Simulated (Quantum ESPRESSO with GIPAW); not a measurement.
# How far the functional moves the shieldings of MgF₂

Sellaite (MgF₂) in the tetragonal space group P4₂/mnm. Shieldings were computed by the GIPAW method with LDA, Wu-Cohen and PBE in Quantum ESPRESSO, with the atoms as given. Atoms, cutoff and mesh are the same in all of them. The shieldings leave out the macroscopic shape term, which is the same for all sites.

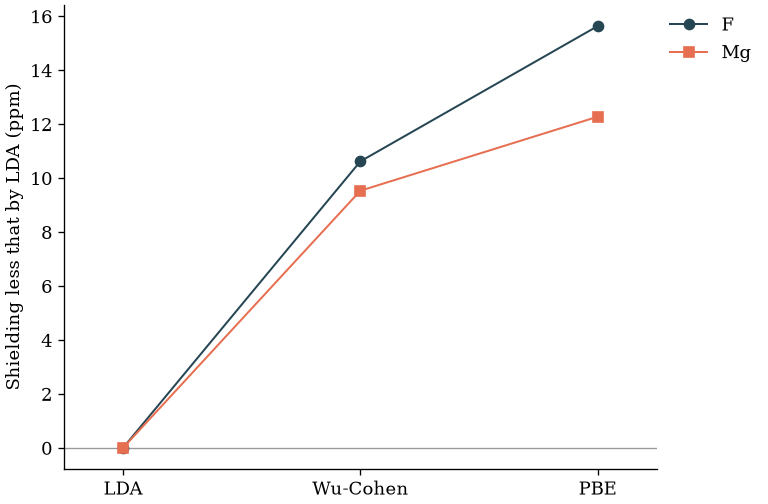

| site | neighbours | LDA (ppm) | Wu-Cohen (ppm) | PBE (ppm) |
| --- | --- | --- | --- | --- |
| F | three Mg at 1.98 to 2.00 Å | 339.3 | 349.9 | 354.9 |
| Mg | six F at 1.98 to 2.00 Å | 549.9 | 559.5 | 562.2 |

F answers more to the functional: its shielding spans 15.6 ppm, that of Mg 12.3 ppm. Shieldings of different functionals shouldn't be mixed: a shift needs its reference from the same one.

Wall times in the study that this comes from, which may hold more runs than are used here (MgF2, 6 atoms, k-mesh 4×4×6, cutoff 65 Ry), all on 4 MPI ranks of Arm Neoverse V2, shared host:

| program | run | level | wall time |
| --- | --- | --- | --- |
| Quantum ESPRESSO's pw.x | SCF | PBE | 6.5 s |
| Quantum ESPRESSO's gipaw.x | NMR shieldings | PBE | 84 s |
| Quantum ESPRESSO's pw.x | SCF | LDA | 5.1 s |
| Quantum ESPRESSO's gipaw.x | NMR shieldings | LDA | 83 s |
| Quantum ESPRESSO's pw.x | SCF | Wu-Cohen | 6.3 s |
| Quantum ESPRESSO's gipaw.x | NMR shieldings | Wu-Cohen | 84 s |

Each time is that of one step. Some steps read the files of earlier runs, which need not all be listed here.

[This study's Quantum ESPRESSO runs used a patched development version (8.0dev).]
